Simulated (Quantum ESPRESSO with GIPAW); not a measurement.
# Reading a static ¹⁹F powder pattern: CaF₂

CaF₂ (space group Pmc2₁, No. 26). Shieldings were computed by the GIPAW method with PBEsol in Quantum ESPRESSO, after the atoms had been relaxed in the given cell. The plot shows what one of the F sites, F(2), would give in a powder that doesn't spin, from the shielding tensor alone; couplings to other nuclei are left out, and 3.9 ppm of broadening is added. No reference line is used, so all values count from the isotropic shift.

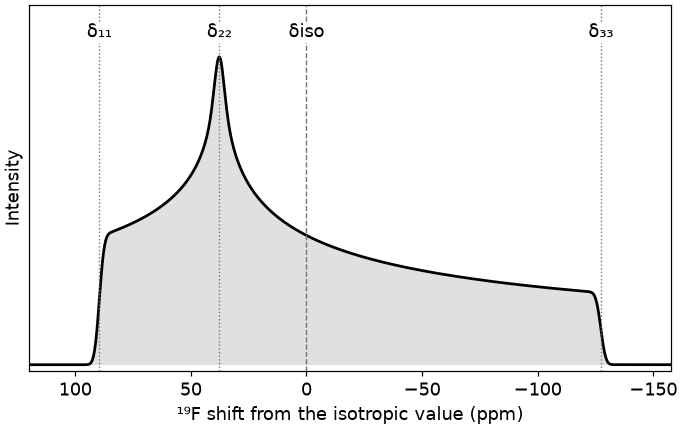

F(2) has three Ca at 2.22 to 2.31 Å. The pattern's two ends give δ₁₁ = 89.6 ppm and δ₃₃ = −127.3 ppm, its peak δ₂₂ = 37.7 ppm. The span is 216.9 ppm. Fast spinning at the magic angle would gather all this into one line at zero, the mean of the three. This is not the usual form of CaF₂, which has the space group Fm3̄m.

Measured cost of this study's runs, whether or not they are used above (PBEsol, CaF2, 6 atoms, k-mesh 5×4×3, cutoff 55 Ry), all on 4 MPI ranks of Arm Neoverse V1, shared host:

| program | run | wall time |
| --- | --- | --- |
| Quantum ESPRESSO's pw.x | SCF | 22 s |
| Quantum ESPRESSO's gipaw.x | NMR shieldings | 2.4 min |

Each time is that of one step. Some steps read the files of earlier runs, which need not all be listed here.

[This study's Quantum ESPRESSO runs used a patched development version (8.0dev).]
